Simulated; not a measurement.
## Single-point calculation, with input and output: Ag₂O

Ag₂O, multiplicity 3, computed with UKS r2SCAN-D4/def2-TZVPD.

The geometry comes from this level: PBE-D4/def2-TZVPD.

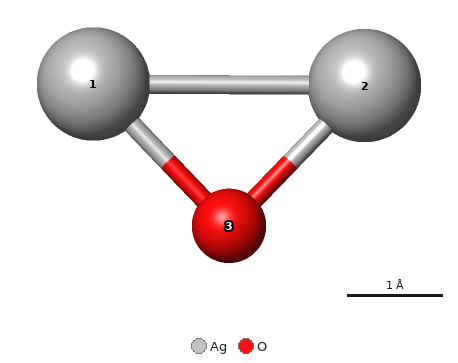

Fig. 1: The input geometry (ball-and-stick view, seen on its broad side; atoms are numbered from 1 in the order of the input). Sticks mark near contacts. Bond lengths as drawn: Ag–Ag 2.86 Å and Ag–O 2.07 Å.

### Results in brief

```json
{"quantity": "outcome", "value": "converged"}
{"quantity": "total energy", "value": "−10046.9195 eV"}
{"quantity": "mean-field energy", "value": "−10046.9037 eV"}
{"quantity": "dispersion energy", "value": "−0.0158 eV"}
{"quantity": "⟨S²⟩", "value": "2.019"}
{"quantity": "SCF solution under orbital rotations", "value": "stable"}
{"quantity": "HOMO (either spin)", "value": "−4.43 eV"}
{"quantity": "LUMO (either spin)", "value": "−4.54 eV"}
{"quantity": "hardware", "value": "4 threads of Arm Neoverse V1, 23 GiB of memory available, shared host"}
{"quantity": "wall time", "value": "4.5 s (CPU time 17 s)"}
{"quantity": "peak memory", "value": "0.29 GiB"}
```

### Input file
```yaml
crystal:
  periodic: [false, false, false]
  atoms:
    - {symbol: Ag, position_ang: [0.393619, 1.428104, 0.306664]}
    - {symbol: Ag, position_ang: [-0.098996, -0.978784, -1.149196]}
    - {symbol: O, position_ang: [-0.294623, -0.449330, 0.842532]}
basis:
  gaussian: {orbitals: def2-TZVPD, initial_orbitals: start.molden}
magnetization: {spin_polarized: true, initial_magnetization: 2}
hamiltonian: {xc: r2scan, dispersion: d4}
scf: {omitted_lower_state_checks: [starts]}
output: {orbitals: {seedname: orbitals}}
```

Launched with:
```bash
dft run in.yaml --threads 4 --pin off --events-out ev --progress --plain --max-ram 3916MiB
```

### The program's output
```
Functional definition: r2SCAN
  name "r2SCAN"
  cite "Furness, Kaplan, Ning, Perdew & Sun, J. Phys. Chem. Lett. 11, 8208 (2020) doi:10.1021/acs.jpclett.0c02405"
  cite "Furness, Kaplan, Ning, Perdew & Sun, J. Phys. Chem. Lett. 11, 9248 (2020) doi:10.1021/acs.jpclett.0c03077"
  parent r2scan
  parameter k0 = 0.174
  parameter k1 = 0.065
  parameter a1 = 4.9479
  exchange = r2scan_x(k0 = k0, k1 = k1, a1 = a1)
  correlation = r2scan_c
these checks for a lower state are left out or cut short: starts
890 factors; their error is unknown
mean field evaluation 1: about -10046.8179 eV, gradient 3.4e0 eV
mean field evaluation 2: about -10046.8985 eV, gradient 1.7e-1 eV
mean field evaluation 4: about -10046.9037 eV, gradient 3.3e-3 eV
mean field evaluation 8: about -10046.9037 eV, gradient 2.8e-5 eV
mean field -10046.90369497 eV, -369.2169007542 hartree, gradient 2.8e-5 eV, S^2 2.018589; 0 other end points of the search recorded, 0 dependent functions left out
reference -10046.90372157 eV, -369.2169017316 hartree; 24, 22 occupied and 96, 98 virtual orbitals, 890 factors
Total energy: -10046.91950405 eV, -369.2174817271 hartree
Checks for a lower state left out: starts
```

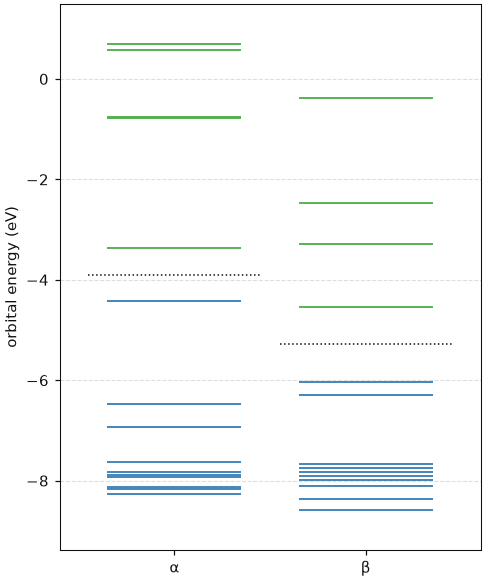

Fig. 2: Orbital energies near the frontier for α and β spins; the dotted line parts filled from empty levels, and levels within 0.02 eV of each other stand side by side. α: highest filled −4.43 eV, lowest empty −3.37 eV, 1.06 eV apart; β: highest filled −6.03 eV, lowest empty −4.54 eV, 1.49 eV apart.
